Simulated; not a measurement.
# Geometry relaxation of Al$_{6}$C (part 1 of 2)

The run: geometry relaxation of Al$_{6}$C (slab, 7 atoms in the cell). Method and program: DFT PBEsol, scalar-relativistic, plane waves, PAW, no spin polarisation.

The structure derives from an entry of the Crystallography Open Database. The input holds or restrains some coordinates. It belongs to a series of runs on one base structure; here: C over the place (0/6, 2/6) of the surface cell, its height relaxed. Figures and captions count atoms from 1; the log counts them from 0 in places.

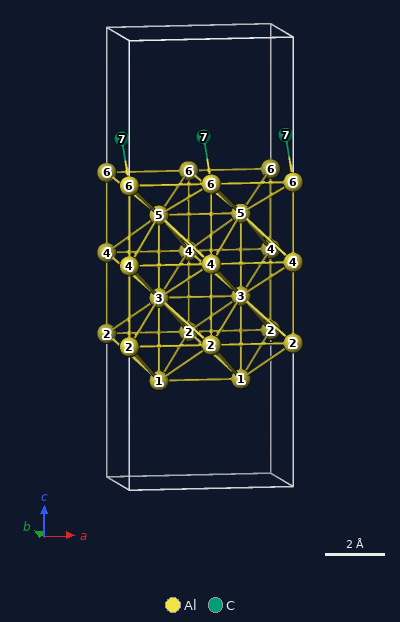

**Figure 1.** The starting structure (ball-and-stick view of the 2 × 1 repeat of the cell, with the vacuum cut short, seen slightly off an axis; atoms are numbered from 1 in the order of the input).

Input
```yaml
crystal:
  lattice:
    - [2.8394270062, 0.0, 0.0]
    - [0.0, 4.0155561815, 0.0]
    - [0.0, 0.0, 26.0985675155]
  atoms:
    - { symbol: Al, position: [0.5, 0.5, 0.3256883733] }
    - { symbol: Al, position: [0.0, 0.0, 0.3800865123] }
    - { symbol: Al, position: [0.5, 0.5, 0.4344846513] }
    - { symbol: Al, position: [0.0, 0.0, 0.4863154513] }
    - { symbol: Al, position: [0.5, 0.5, 0.5431153423] }
    - { symbol: Al, position: [0.0, 0.0, 0.5914115853] }
    - { symbol: C, position: [0.0, 0.3333333333, 0.6473533529] }
basis:
  ecutwfc: 420
kpoints:
  mp_grid: { grid: [10, 7, 1] }
hamiltonian:
  xc: pbesol
scf:
  occupations: { method: gaussian, width: 0.1 }
output:
  forces: true
  eigenvalues: true
  write_density: true
  write_potential: true
  elf: true
  volumetric_format: npy
relax:
  adjacent_minimum: "off"
  f_tol: 0.02
  max_steps: 25
  constraints: [{ sites: [0, 1, 2, 3, 4, 5] }, { site: 6, fix: xy }]
efield:
  axis: 3
  dipole_correction: true
  ramp_width: 0.04
```

Hardware: 1 thread of Intel Xeon @ 2.50GHz (Skylake/Cascade Lake), 189 GiB of memory available, shared host.

Launched with:
```bash
dft run input.yaml --threads 1 --pin off --max-ram 2560MiB --backend cpu --events-out ev --progress --plain --runs-dir out
```

The program's output
```
Engine: dft, x86_64-unknown-linux-gnu
Pseudopotentials: kind: paw
Pseudopotential: Al, paw, valence charge 3, recommended cutoff 420 eV (normal), Al.paw
Pseudopotential: C, paw, valence charge 4, recommended cutoff 420 eV (normal), C.paw
Functional definition: PBEsol
  exchange = pbesol_x
  correlation = pbesol_c
Crystal: 7 atoms, lattice volume = 297.573 Å³
Basis set: ecut = 420 eV, 5863 PW (Γ), exchange–correlation on 40×54×360 points (8 copies of the dense FFT grid, shifted against one another)
Bands: 18, of which v1, the nominal top of the filled ones, is band 11 counted from 1 (10 counted from 0)
Symmetry: 2 space group operations
Space group: Pm (ITA 6), of the structure as read, at distance tolerance 6.7e-5 Å
k-points: 24 of 70 (time reversal used)
Non-local potential: Al, projectors of the file, l = 0: 2, l = 1: 2, l = 2: 1
Non-local potential: C, projectors of the file, l = 0: 2, l = 1: 2, l = 2: 1
PAW form: soft (Blöchl's): semilocal exchange-correlation on the pseudo side does not see the compensation charge
PAW frozen core: Al, regenerated for the run's functional, and the local potential with it (the file was generated under x = pbe(κ = 0.804, μ = 0.2195149727645171), c = pbe(β = 0.06672455060314922))
PAW frozen core: C, regenerated for the run's functional, and the local potential with it (the file was generated under x = pbe(κ = 0.804, μ = 0.2195149727645171), c = pbe(β = 0.06672455060314922))
PAW one-centre angular grid: Al, 110 points (default); XC on 64 Gauss nodes
PAW one-centre angular grid: C, 110 points (default); XC on 64 Gauss nodes
Initial density: superposition of atomic densities (neutral atoms: chi_scale 0, normalization atom), corrected by the library's trained network
Initial wavefunctions: pseudopotential atomic-orbital guess
Functional: x = pbesol(κ = 0.804, μ = 0.12345679012345678), c = pbesol(β = 0.046)
SCF iter   1: F=—  HF=-3387.417765 eV  |F-HF|=—  |Δ(HF+E_count)|=         —  Δρ=8.11e-3  dr2=1.66e0  ethr=1.77e-3  p=-0.167 e·Å  D=-1.02e-1 V/Å  ΔV_dip=2.65 eV  dr2_dipole=5.82e-1  V_vac-E_F(+/−)=6.60/3.95 eV  ⟨swp⟩=8.9  Hψ=3315  notcnv=0
efield: sawtooth ramp at fractional position 0.9665 (placed from the atoms, in the widest stretch of the axis that holds none; the zero of the levels goes with the place), width 0.0400; the density the first Hamiltonian is built on has a dipole p = -0.167 e·Å; the dipole correction subtracts the counter field D = -1.02e-1 V/Å, which shifts the + side's vacuum level by +2.65 eV against the − side's; the planar-averaged density in the ramp window peaks in size at 5.5e-6 e/Å³
preconditioner: auto → LDOS  [metal: Δε(μ)=0.002 eV  Ē_g=6.387 eV  σ=0.100 eV  W_gap=0.01  n_scr=28 (ndim 8)  ℏωp=10.1 eV  f_vac=0.530  D(μ)=5.04/eV (n_scr^D=28)  β→1.0]
SCF iter   2: F=—  HF=-3387.367427 eV  |F-HF|=—  |Δ(HF+E_count)|=   5.03e-2  Δρ=2.68e-3  dr2=9.74e-2  ethr=1.77e-3  p=-0.159 e·Å  D=-9.68e-2 V/Å  ΔV_dip=2.53 eV  dr2_dipole=3.79e-2  V_vac-E_F(+/−)=6.55/4.02 eV  ⟨swp⟩=1.2  Hψ=629  notcnv=0  defer=10
SCF iter   3: F=—  HF=-3387.365671 eV  |F-HF|=—  |Δ(HF+E_count)|=   1.76e-3  Δρ=1.06e-3  dr2=1.52e-2  ethr=4.43e-4  p=-0.157 e·Å  D=-9.56e-2 V/Å  ΔV_dip=2.50 eV  dr2_dipole=3.02e-3  V_vac-E_F(+/−)=6.57/4.07 eV  ⟨swp⟩=1.2  Hψ=421  notcnv=0  defer=16
SCF iter   4: F=—  HF=-3387.365081 eV  |F-HF|=—  |Δ(HF+E_count)|=   5.90e-4  Δρ=1.88e-4  dr2=1.40e-4  ethr=6.92e-5  p=-0.157 e·Å  D=-9.57e-2 V/Å  ΔV_dip=2.50 eV  dr2_dipole=1.58e-5  V_vac-E_F(+/−)=6.57/4.08 eV  ⟨swp⟩=1.5  Hψ=495  notcnv=0  defer=16
SCF iter   5: F=—  HF=-3387.365235 eV  |F-HF|=—  |Δ(HF+E_count)|=   1.54e-4  Δρ=6.37e-5  dr2=1.52e-5  ethr=6.34e-7  p=-0.158 e·Å  D=-9.59e-2 V/Å  ΔV_dip=2.50 eV  dr2_dipole=1.72e-7  V_vac-E_F(+/−)=6.58/4.08 eV  ⟨swp⟩=2.9  Hψ=796  notcnv=0  defer=16
iter 6 did not close the SCF: its close was put off until two iterations running show no level that it waits for move by more than its bar (scf_convergence_deferred on its scf_iter line)
SCF iter   6: F=-3387.365239 eV  HF=-3387.365239 eV  |F-HF|=8.82e-8  |Δ(HF+E_count)|=   4.02e-6  Δρ=1.91e-5  dr2=1.43e-6  ethr=4.55e-8  p=-0.158 e·Å  D=-9.59e-2 V/Å  ΔV_dip=2.50 eV  dr2_dipole=2.34e-7  V_vac-E_F(+/−)=6.58/4.08 eV  ⟨swp⟩=21.2  Hψ=4809  notcnv=0
iter 7 did not close the SCF: its close was put off until two iterations running show no level that it waits for move by more than its bar (scf_convergence_deferred on its scf_iter line)
SCF iter   7: F=-3387.365240 eV  HF=-3387.365240 eV  |F-HF|=3.90e-8  |Δ(HF+E_count)|=   8.15e-7  Δρ=5.68e-6  dr2=1.80e-7  ethr=6.49e-9  p=-0.158 e·Å  D=-9.59e-2 V/Å  ΔV_dip=2.50 eV  dr2_dipole=5.81e-9  V_vac-E_F(+/−)=6.58/4.08 eV  ⟨swp⟩=11.6  Hψ=3547  notcnv=0
SCF iter   8: F=-3387.365240 eV  HF=-3387.365240 eV  |F-HF|=1.03e-8  |Δ(HF+E_count)|=   5.63e-8  Δρ=2.08e-6  dr2=1.51e-8  ethr=8.17e-10  p=-0.158 e·Å  D=-9.60e-2 V/Å  ΔV_dip=2.50 eV  dr2_dipole=7.88e-10  V_vac-E_F(+/−)=6.58/4.08 eV  ⟨swp⟩=9.8  Hψ=3289  notcnv=0
SCF 1 converged in 8 iterations: F = -3387.365240 eV  dr2 = 1.51e-8
  greatest PAW one-centre occupation: 0.739 electrons in one spin orbital (limit 2), on the C atom at site 6 (counted from 0), in its partial waves of l = 0
relax step   1: F+E_penalty+E_count = -3387.36523993 eV  Δ(F+E_penalty+E_count) = +0.000e0 eV  max|allowed force component| = 1.223e0 eV/Å  Δτ_max = 0.0000 Å  (8 SCF iters, dr2 threshold 1.00e-5 eV, accepted)
Initial density: handed on by an earlier stage of this run
Initial wavefunctions: those handed on with the density
SCF iter   1: F=—  HF=-3387.490830 eV  |F-HF|=—  |Δ(HF+E_count)|=         —  Δρ=6.34e-3  dr2=9.07e-1  ethr=3.10e-3  p=-0.158 e·Å  D=-9.60e-2 V/Å  ΔV_dip=2.50 eV  dr2_dipole=3.40e-1  V_vac-E_F(+/−)=6.65/4.15 eV  ⟨swp⟩=3.4  Hψ=1259  notcnv=0  defer=29
efield: sawtooth ramp at fractional position 0.9665 (handed on by an earlier solve), width 0.0400; the density the first Hamiltonian is built on has a dipole p = -0.158 e·Å; the dipole correction subtracts the counter field D = -9.60e-2 V/Å, which shifts the + side's vacuum level by +2.50 eV against the − side's; the planar-averaged density in the ramp window peaks in size at 3.8e-8 e/Å³
preconditioner: auto → LDOS  [metal: Δε(μ)=0.018 eV  Ē_g=6.425 eV  σ=0.100 eV  W_gap=0.10  n_scr=28 (ndim 8)  ℏωp=10.1 eV  f_vac=0.531  D(μ)=4.37/eV (n_scr^D=18)  β→1.0]
SCF iter   2: F=—  HF=-3387.466483 eV  |F-HF|=—  |Δ(HF+E_count)|=   2.43e-2  Δρ=2.03e-3  dr2=1.23e-2  ethr=3.10e-3  p=-0.161 e·Å  D=-9.82e-2 V/Å  ΔV_dip=2.56 eV  dr2_dipole=1.95e-4  V_vac-E_F(+/−)=6.64/4.08 eV  ⟨swp⟩=1.0  Hψ=624  notcnv=0  defer=29
SCF iter   3: F=—  HF=-3387.464914 eV  |F-HF|=—  |Δ(HF+E_count)|=   1.57e-3  Δρ=9.67e-4  dr2=6.55e-3  ethr=5.60e-5  p=-0.162 e·Å  D=-9.83e-2 V/Å  ΔV_dip=2.57 eV  dr2_dipole=1.15e-3  V_vac-E_F(+/−)=6.64/4.08 eV  ⟨swp⟩=2.4  Hψ=727  notcnv=0  defer=29
SCF iter   4: F=—  HF=-3387.464162 eV  |F-HF|=—  |Δ(HF+E_count)|=   7.52e-4  Δρ=1.68e-4  dr2=2.19e-4  ethr=2.98e-5  p=-0.160 e·Å  D=-9.76e-2 V/Å  ΔV_dip=2.55 eV  dr2_dipole=3.19e-5  V_vac-E_F(+/−)=6.62/4.08 eV  ⟨swp⟩=1.4  Hψ=452  notcnv=0  defer=29
SCF iter   5: F=-3387.464202 eV  HF=-3387.464210 eV  |F-HF|=8.40e-6  |Δ(HF+E_count)|=   4.85e-5  Δρ=5.56e-5  dr2=1.79e-5  ethr=4.25e-7  p=-0.159 e·Å  D=-9.68e-2 V/Å  ΔV_dip=2.53 eV  dr2_dipole=3.55e-8  V_vac-E_F(+/−)=6.60/4.08 eV  ⟨swp⟩=20.2  Hψ=5208  notcnv=0
SCF 2 converged in 5 iterations: F = -3387.464202 eV  dr2 = 1.79e-5
  greatest PAW one-centre occupation: 0.738 electrons in one spin orbital (limit 2), on the C atom at site 6 (counted from 0), in its partial waves of l = 0
relax step   2: F+E_penalty+E_count = -3387.46420203 eV  Δ(F+E_penalty+E_count) = -9.896e-2 eV  max|allowed force component| = 8.029e-1 eV/Å  Δτ_max = 0.0965 Å  (5 SCF iters, dr2 threshold 9.35e-5 eV, accepted)
SCF iter   1: F=—  HF=-3387.599016 eV  |F-HF|=—  |Δ(HF+E_count)|=         —  Δρ=1.12e-2  dr2=2.73e0  ethr=3.10e-3  p=-0.159 e·Å  D=-9.68e-2 V/Å  ΔV_dip=2.53 eV  dr2_dipole=9.40e-1  V_vac-E_F(+/−)=6.75/4.22 eV  ⟨swp⟩=3.3  Hψ=1409  notcnv=0  defer=29
efield: sawtooth ramp at fractional position 0.9665 (handed on by an earlier solve), width 0.0400; the density the first Hamiltonian is built on has a dipole p = -0.159 e·Å; the dipole correction subtracts the counter field D = -9.68e-2 V/Å, which shifts the + side's vacuum level by +2.53 eV against the − side's; the planar-averaged density in the ramp window peaks in size at 8.0e-8 e/Å³
preconditioner: auto → LDOS  [insulator: Δε(μ)=0.113 eV  Ē_g=6.517 eV  σ=0.100 eV  W_gap=0.51  n_scr=28 (ndim 8)  ℏωp=10.1 eV  f_vac=0.536  D(μ)=2.16/eV (n_scr^D=8)  ε∞_Penn≈3.4  β→1.0]
SCF iter   2: F=—  HF=-3387.568407 eV  |F-HF|=—  |Δ(HF+E_count)|=   3.06e-2  Δρ=8.40e-3  dr2=2.20e0  ethr=3.10e-3  p=-0.178 e·Å  D=-1.08e-1 V/Å  ΔV_dip=2.82 eV  dr2_dipole=8.47e-1  V_vac-E_F(+/−)=6.83/4.01 eV  ⟨swp⟩=2.0  Hψ=711  notcnv=0  defer=31
SCF iter   3: F=—  HF=-3387.512329 eV  |F-HF|=—  |Δ(HF+E_count)|=   5.61e-2  Δρ=1.19e-3  dr2=3.46e-3  ethr=3.10e-3  p=-0.159 e·Å  D=-9.69e-2 V/Å  ΔV_dip=2.53 eV  dr2_dipole=2.88e-4  V_vac-E_F(+/−)=6.64/4.11 eV  ⟨swp⟩=1.0  Hψ=402  notcnv=0  defer=31
SCF iter   4: F=—  HF=-3387.509246 eV  |F-HF|=—  |Δ(HF+E_count)|=   3.08e-3  Δρ=2.11e-4  dr2=2.07e-4  ethr=1.57e-5  p=-0.158 e·Å  D=-9.62e-2 V/Å  ΔV_dip=2.51 eV  dr2_dipole=3.65e-5  V_vac-E_F(+/−)=6.61/4.10 eV  ⟨swp⟩=2.3  Hψ=779  notcnv=0  defer=31
SCF iter   5: F=—  HF=-3387.509299 eV  |F-HF|=—  |Δ(HF+E_count)|=   5.30e-5  Δρ=8.22e-5  dr2=4.70e-5  ethr=9.40e-7  p=-0.157 e·Å  D=-9.54e-2 V/Å  ΔV_dip=2.49 eV  dr2_dipole=1.49e-5  V_vac-E_F(+/−)=6.59/4.10 eV  ⟨swp⟩=2.2  Hψ=673  notcnv=0  defer=31
SCF iter   6: F=-3387.509307 eV  HF=-3387.509307 eV  |F-HF|=2.18e-7  |Δ(HF+E_count)|=   7.53e-6  Δρ=1.63e-5  dr2=1.33e-6  ethr=1.83e-7  p=-0.156 e·Å  D=-9.51e-2 V/Å  ΔV_dip=2.48 eV  dr2_dipole=1.56e-7  V_vac-E_F(+/−)=6.58/4.10 eV  ⟨swp⟩=22.8  Hψ=4893  notcnv=0
SCF 3 converged in 6 iterations: F = -3387.509307 eV  dr2 = 1.33e-6
  Residual-converged pass: ⟨swp⟩=1.0  Hψ=528  notcnv=0  max |occ|·‖R‖ = 7.0e-9 eV (tolerance 1.0e-8 eV)  dr2=1.33e-6  dr2_onsite=1.52e-8  max |Δocc| = 2.4e-10
  greatest PAW one-centre occupation: 0.735 electrons in one spin orbital (limit 2), on the C atom at site 6 (counted from 0), in its partial waves of l = 0
relax step   3: F+E_penalty+E_count = -3387.50930699 eV  Δ(F+E_penalty+E_count) = -4.510e-2 eV  max|allowed force component| = 3.265e-1 eV/Å  Δτ_max = 0.1672 Å  (6 SCF iters, dr2 threshold 4.03e-5 eV, accepted)
iter 1 solved again at ethr=8.22e-4 eV; its pass at ethr=3.10e-3 eV (dr2=1.81e-1 eV) is discarded
SCF iter   1: F=—  HF=-3387.522300 eV  |F-HF|=—  |Δ(HF+E_count)|=         —  Δρ=2.79e-3  dr2=1.77e-1  ethr=8.22e-4  p=-0.156 e·Å  D=-9.51e-2 V/Å  ΔV_dip=2.48 eV  dr2_dipole=6.26e-2  V_vac-E_F(+/−)=6.55/4.07 eV  ⟨swp⟩=1.0  Hψ=1550  notcnv=0  defer=32
efield: sawtooth ramp at fractional position 0.9665 (handed on by an earlier solve), width 0.0400; the density the first Hamiltonian is built on has a dipole p = -0.156 e·Å; the dipole correction subtracts the counter field D = -9.51e-2 V/Å, which shifts the + side's vacuum level by +2.48 eV against the − side's; the planar-averaged density in the ramp window peaks in size at 1.3e-7 e/Å³
preconditioner: auto → LDOS  [metal: Δε(μ)=0.028 eV  Ē_g=6.472 eV  σ=0.100 eV  W_gap=0.16  n_scr=28 (ndim 8)  ℏωp=10.1 eV  f_vac=0.535  D(μ)=3.76/eV (n_scr^D=12)  β→1.0]
SCF iter   2: F=—  HF=-3387.517428 eV  |F-HF|=—  |Δ(HF+E_count)|=   4.87e-3  Δρ=1.01e-3  dr2=8.15e-3  ethr=8.07e-4  p=-0.155 e·Å  D=-9.42e-2 V/Å  ΔV_dip=2.46 eV  dr2_dipole=1.57e-3  V_vac-E_F(+/−)=6.56/4.10 eV  ⟨swp⟩=1.0  Hψ=400  notcnv=0  defer=32
SCF iter   3: F=—  HF=-3387.516572 eV  |F-HF|=—  |Δ(HF+E_count)|=   8.56e-4  Δρ=2.87e-4  dr2=6.41e-4  ethr=3.71e-5  p=-0.156 e·Å  D=-9.46e-2 V/Å  ΔV_dip=2.47 eV  dr2_dipole=6.30e-5  V_vac-E_F(+/−)=6.56/4.09 eV  ⟨swp⟩=2.3  Hψ=701  notcnv=0  defer=32
SCF iter   4: F=—  HF=-3387.516497 eV  |F-HF|=—  |Δ(HF+E_count)|=   7.53e-5  Δρ=7.89e-5  dr2=5.44e-5  ethr=2.91e-6  p=-0.156 e·Å  D=-9.50e-2 V/Å  ΔV_dip=2.48 eV  dr2_dipole=4.81e-6  V_vac-E_F(+/−)=6.57/4.09 eV  ⟨swp⟩=1.4  Hψ=446  notcnv=0  defer=32
SCF iter   5: F=-3387.516500 eV  HF=-3387.516500 eV  |F-HF|=4.64e-8  |Δ(HF+E_count)|=   2.97e-6  Δρ=2.07e-5  dr2=1.54e-6  ethr=8.01e-8  p=-0.157 e·Å  D=-9.55e-2 V/Å  ΔV_dip=2.49 eV  dr2_dipole=6.16e-9  V_vac-E_F(+/−)=6.58/4.09 eV  ⟨swp⟩=21.0  Hψ=5257  notcnv=0
SCF 4 converged in 5 iterations: F = -3387.516500 eV  dr2 = 1.54e-6
  Residual-converged pass: ⟨swp⟩=1.1  Hψ=531  notcnv=0  max |occ|·‖R‖ = 7.0e-9 eV (tolerance 1.0e-8 eV)  dr2=1.54e-6  dr2_onsite=1.28e-8  max |Δocc| = 6.8e-11
  greatest PAW one-centre occupation: 0.736 electrons in one spin orbital (limit 2), on the C atom at site 6 (counted from 0), in its partial waves of l = 0
relax step   4: F+E_penalty+E_count = -3387.51649997 eV  Δ(F+E_penalty+E_count) = -7.193e-3 eV  max|allowed force component| = 1.387e-2 eV/Å  Δτ_max = 0.0423 Å  (5 SCF iters, dr2 threshold 1.76e-5 eV, accepted)
iter 1 solved again at ethr=6.90e-9 eV; its pass at ethr=3.10e-3 eV (dr2=1.52e-6 eV) is discarded
SCF iter   1: F=—  HF=-3387.516435 eV  |F-HF|=—  |Δ(HF+E_count)|=         —  Δρ=2.07e-5  dr2=1.52e-6  ethr=6.90e-9  p=-0.157 e·Å  D=-9.55e-2 V/Å  ΔV_dip=2.49 eV  dr2_dipole=4.87e-9  V_vac-E_F(+/−)=6.58/4.09 eV  ⟨swp⟩=1.0  Hψ=1440  notcnv=0
efield: sawtooth ramp at fractional position 0.9665 (handed on by an earlier solve), width 0.0400; the density the first Hamiltonian is built on has a dipole p = -0.157 e·Å; the dipole correction subtracts the counter field D = -9.55e-2 V/Å, which shifts the + side's vacuum level by +2.49 eV against the − side's; the planar-averaged density in the ramp window peaks in size at 5.7e-8 e/Å³
preconditioner: auto → LDOS  [metal: Δε(μ)=0.028 eV  Ē_g=6.476 eV  σ=0.100 eV  W_gap=0.15  n_scr=28 (ndim 8)  ℏωp=10.1 eV  f_vac=0.535  D(μ)=4.09/eV (n_scr^D=14)  β→1.0]
SCF iter   2: F=—  HF=-3387.516500 eV  |F-HF|=—  |Δ(HF+E_count)|=   6.60e-5  Δρ=1.25e-5  dr2=7.55e-7  ethr=6.90e-9  p=-0.157 e·Å  D=-9.55e-2 V/Å  ΔV_dip=2.49 eV  dr2_dipole=5.05e-9  V_vac-E_F(+/−)=6.58/4.09 eV  ⟨swp⟩=2.0  Hψ=666  notcnv=0
SCF iter   3: F=-3387.516501 eV  HF=-3387.516500 eV  |F-HF|=1.75e-8  |Δ(HF+E_count)|=   3.56e-9  Δρ=3.27e-6  dr2=5.30e-8  ethr=4.55e-10  p=-0.157 e·Å  D=-9.55e-2 V/Å  ΔV_dip=2.49 eV  dr2_dipole=5.25e-10  V_vac-E_F(+/−)=6.58/4.09 eV  ⟨swp⟩=11.3  Hψ=3610  notcnv=0
SCF 5 converged in 3 iterations: F = -3387.516501 eV  dr2 = 5.30e-8
relax step   5: F+E_penalty+E_count = -3387.51650050 eV  Δ(F+E_penalty+E_count) = -5.347e-7 eV  max|allowed force component| = 1.479e-2 eV/Å  Δτ_max = 0.0000 Å  (3 SCF iters, accepted)
```

Cost: the PBEsol relaxation behind this (7 atoms in its input) took 3 min of wall time on one thread of Intel Xeon at 2.5 GHz (Skylake/Cascade Lake). The machine was shared with other jobs. The program was a development build.
